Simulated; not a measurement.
## Single-point calculation, with input and output: Si

System: Si (P6₃/mmc, 8 atoms in the cell).
Method: DFT r2SCAN, scalar-relativistic, plane waves, PAW, no spin polarisation.

The structure derives from a Materials Project entry. It belongs to a series of runs on one base structure; here: band edges sought over the zone. Figures and captions count atoms from 1; the log counts them from 0 in places.

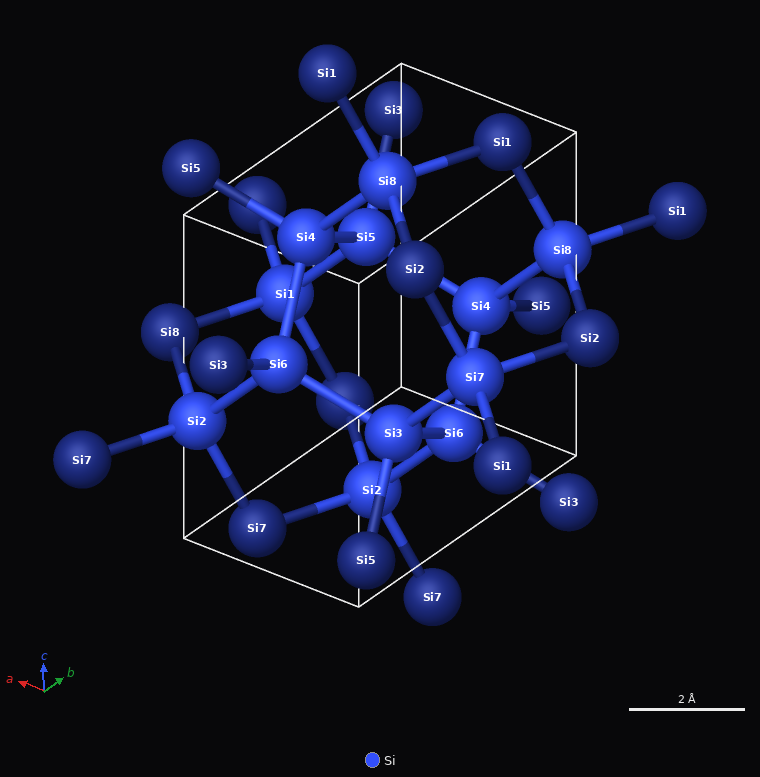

**Figure 1.** The structure (ball-and-stick view of the cell of the calculation, seen at an oblique angle; neighbours outside the cell are drawn fainter; atoms are numbered from 1 in the order of the input). Near neighbours in the crystal (not all of them lie inside the picture): Si has 4 Si at 2.35 to 2.37 Å.

The input
```yaml
crystal:
  lattice:
    - [1.9159541788, 3.3185299827, 0.0]
    - [0.0, 0.0, 6.3418199365]
    - [5.7478625365, -3.3185299826, 0.0]
  atoms:
    - { symbol: Si, position: [0.5, 0.0630908785, 0.8333333333] }
    - { symbol: Si, position: [0.0, 0.0630908785, 0.3333333333] }
    - { symbol: Si, position: [0.5, 0.5630908785, 0.1666666667] }
    - { symbol: Si, position: [0.0, 0.5630908785, 0.6666666667] }
    - { symbol: Si, position: [0.5, 0.4369091215, 0.8333333333] }
    - { symbol: Si, position: [0.0, 0.4369091215, 0.3333333333] }
    - { symbol: Si, position: [0.5, 0.9369091215, 0.1666666667] }
    - { symbol: Si, position: [0.0, 0.9369091215, 0.6666666667] }
basis:
  ecutwfc: 500
kpoints:
  mp_grid: { grid: [8, 6, 6] }
  band_path: { path: [VBM, CBM], npoints: 2 }
hamiltonian:
  xc: r2scan
scf:
  occupations: { method: gaussian, width: 0.1 }
output:
  forces: true
  stress: true
  eigenvalues: true
checkpoint:
  read: start.run
  write: ck
  compress: false
  write_wavefunctions: false
  write_every: 100000
```

Run as:
```bash
dft run input.yaml --threads 1 --pin off --max-ram 2560MiB --backend cpu --events-out ev --progress --plain --runs-dir out
```

The program's output
```
Engine: dft, aarch64-unknown-linux-gnu
Pseudopotentials: kind: paw
Pseudopotential: Si, paw, valence charge 4, recommended cutoff 500 eV (meta_gga), Si.paw
Functional definition: r2SCAN
  parameter k0 = 0.174
  parameter k1 = 0.065
  parameter a1 = 4.9479
  exchange = r2scan_x(k0 = k0, k1 = k1, a1 = a1)
  correlation = r2scan_c
Crystal: 8 atoms, lattice volume = 161.289 Å³
Basis set: ecut = 500 eV, 4071 PW (Γ), exchange–correlation on 120×192×200 points (64 copies of the dense FFT grid, shifted against one another)
Bands: 24, of which v1, the nominal top of the filled ones, is band 16 counted from 1 (15 counted from 0)
Symmetry: 16 space group operations
Space group: P63/mmc (ITA 194), of the structure as read, at distance tolerance 5.4e-5 Å
k-points: 80 of 288
Non-local potential: Si, projectors of the file, l = 0: 2, l = 1: 2, l = 2: 2
PAW form: soft (Blöchl's): semilocal exchange-correlation on the pseudo side does not see the compensation charge
PAW frozen core: Si, regenerated for the run's functional (the file was generated under x = pbe(κ = 0.804, μ = 0.2195149727645171), c = pbe(β = 0.06672455060314922))
PAW one-centre angular grid: Si, 302 points (default); XC on 160 Gauss nodes
Initial density: read from a saved state, or passed on in memory by an earlier SCF of this step, an earlier step, the calling program or the single point that the run made first
Initial wavefunctions: pseudopotential atomic-orbital guess
Functional: x = r2scan, c = r2scan; τ floored in thin density (d = 2e-4 eV/Å³)
iter 1 solved again at ethr=4.20e-8 eV; its pass at ethr=3.10e-3 eV (dr2=1.34e-5 eV) is discarded
SCF iter   1: F=—  HF=-5112.427131 eV  |F-HF|=—  |Δ(HF+E_count)|=         —  Δρ=2.86e-7  dr2=1.36e-10  dr2_τ=5.40e-12  ethr=4.20e-8  ⟨swp⟩=3.7  Hψ=17407  notcnv=0
eigensolver tolerance schedule: the retry pair's looser diagonalisation over-reported the residual by 98479.61 of it (diagonalisation noise at an unbounded share of the residual, at the tolerance the schedule requests for it); recorded, not acted on — ethr = c·dr2/N_el stays at c = 1.0e-1
preconditioner: auto → Resta (q_TF=auto, 2.084 Å⁻¹)  ε∞=4.9  [insulator: Δε(μ)=0.608 eV  Ē_g=8.344 eV  σ=0.100 eV  W_gap=1.00  n_scr=22 (ndim 8)  ℏωp=16.5 eV  f_vac=0.000  D(μ)=0.00/eV (n_scr^D=0)  ε∞_Penn≈4.9]
SCF iter   2: F=-5112.427131 eV  HF=-5112.427131 eV  |F-HF|=8.19e-12  |Δ(HF+E_count)|=   1.21e-8  Δρ=7.69e-8  dr2=1.24e-11  dr2_τ=6.63e-13  ethr=1.00e-12  ⟨swp⟩=7.2  Hψ=8281  notcnv=0
SCF 1 converged in 2 iterations: F = -5112.427131 eV  dr2 = 1.24e-11
  greatest PAW one-centre occupation: 0.643 electrons in one spin orbital (limit 2), on the Si atom at site 7 (counted from 0), in its partial waves of l = 0
NSCF: frozen V_eff on 64 k-points
NSCF: frozen V_eff on 64 k-points
NSCF: frozen V_eff on 64 k-points
NSCF: frozen V_eff on 64 k-points
NSCF: frozen V_eff on 41 k-points
NSCF: frozen V_eff on 16 k-points
NSCF: frozen V_eff on 14 k-points
NSCF: frozen V_eff on 14 k-points
NSCF: frozen V_eff on 14 k-points
NSCF: frozen V_eff on 7 k-points
NSCF: frozen V_eff on 3 k-points
SCF converged after 2 iterations
Free energy (F): -5112.427131 eV
Harris-Foulkes:  -5112.427131 eV  (|F-HF|=8.19e-12)
Internal energy: -5112.427130 eV  (E = F + TS)
E sigma→0 (E₀):  -5112.427131 eV
Entropy (-TS):   -0.000000 eV (-0.000 meV/atom)
Fermi energy:    6.653365 eV
--- Per-component energies (eV) ---
  E_band       = 25.838721
  E_kinetic    = 323.329346
  E_local      = -217.261257  (includes V_loc(G=0)·N_el)
  E_nonlocal   = 199.915994
  E_hartree    = 61.095174
  E_xc         = -412.042393
  E_vxc        = -397.956802  (∫ρ·V_xc dr)
  E_paw        = -4156.060021  (= ΣΔE_a)
  E_vpaw       = -19.952352  (= ΣTr[D̂ρ^β])
  E_aug_tail   = 0.000035  (compensation charges beyond the density's cutoff)
  E_vtau       = 15.573427  (kinetic-family band-sum trace: ∫τ·v_τ [+ j·A + Jᵃ·Aᵃ] dr)
  E_ewald      = -910.792545
  E_core_change = -0.611464  (= ΣΔE_core)
  E_smearing   = -0.000000  (= −TS)
  E_closure    = -0.000000  (closes the sum)
  Σ components = -5112.427131   (vs F -5112.427131, Δ=0.00e0)
--- Forces (eV/Å), atoms counted from 1 ---
  atom   1  Si    -0.00051516     0.00029743    -0.00329620
  atom   2  Si    -0.00051516     0.00029743    -0.00329620
  atom   3  Si     0.00051516    -0.00029743    -0.00329620
  atom   4  Si     0.00051516    -0.00029743    -0.00329620
  atom   5  Si    -0.00051516     0.00029743     0.00329620
  atom   6  Si    -0.00051516     0.00029743     0.00329620
  atom   7  Si     0.00051516    -0.00029743     0.00329620
  atom   8  Si     0.00051516    -0.00029743     0.00329620
  max |Σ_I F_I| component: 4.34e-17 eV/Å
--- Stress (GPa, compression-positive) ---
        0.002304       0.016702       0.000000
        0.016702       0.021590       0.000000
        0.000000       0.000000       0.010552
  P = ⅓ Tr σ = 0.0115 GPa (0.115 kbar)
--- Band table (eV; the first three rows and the last of 80) ---
  k-point 0: bands = ["-6.4187", "-4.1210", "-4.0277", "-2.4596", "-1.6140", "-1.1779", "0.1182", "1.4816", "3.1290", "3.2468", "4.7473", "4.7475", "4.8235", "5.9720", "6.3526", "6.3528", "6.9606", "7.7162", "8.5105", "8.5107", "8.8848", "8.9857", "9.5754", "9.6835"]
  k-point 1: bands = ["-6.3336", "-4.4935", "-3.9405", "-2.0225", "-2.0210", "-1.1326", "0.6786", "1.3283", "3.2021", "3.5542", "4.0577", "4.5692", "4.8942", "5.7258", "5.8464", "6.1909", "7.0467", "8.0868", "8.7466", "8.7777", "8.9714", "9.0676", "9.6347", "9.7208"]
  k-point 2: bands = ["-6.0804", "-5.1151", "-3.6806", "-2.6809", "-1.3203", "-1.0252", "1.2394", "1.7863", "2.8312", "3.4166", "4.1731", "4.2004", "4.4578", "5.1013", "5.4743", "5.8228", "7.2798", "7.9038", "9.2163", "9.3057", "9.3483", "9.7941", "9.8392", "9.9663"]
  k-point 79: bands = ["-3.3907", "-3.3907", "-3.3907", "-3.3907", "-1.2182", "-1.2182", "-1.2182", "-1.2182", "3.7651", "3.7651", "3.7651", "3.7651", "3.7967", "3.7967", "3.7967", "3.7967", "7.4894", "7.4894", "7.4894", "7.4894", "8.2371", "8.2371", "8.2371", "8.2371"]
```

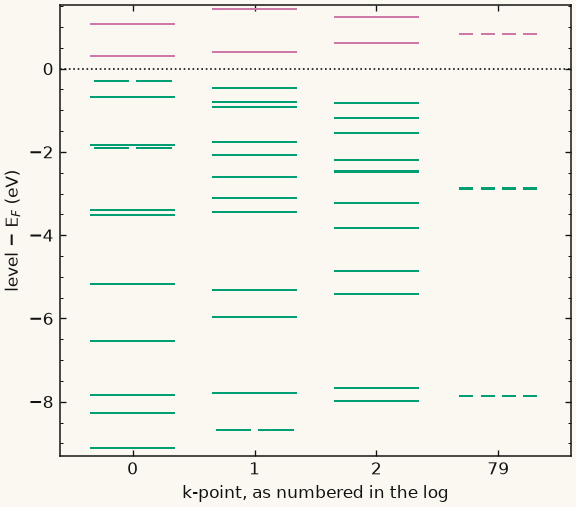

**Figure 2.** Kohn–Sham levels near the Fermi level (dotted) at the few k-points that the log prints; levels within 0.02 eV of each other stand side by side. Among these points the highest filled and lowest empty levels are 0.61 eV apart, which is the gap on the mesh.

Key numbers

```csv
quantity,value
outcome,converged
space group (tolerance 0.01 Å),P6₃/mmc (194)
electrons treated,32
free energy,−5112.4271 eV
Fermi energy,6.653 eV
gap on the k-point mesh,0.61 eV
gap on the band path,0.61 eV
pressure,0.01 GPa
largest force (length of the vector),0.003 eV/Å
hardware,"1 thread of Arm Neoverse V2, 24 GiB of memory available, shared host"
wall time,86 s
peak memory,0.8 GiB
```
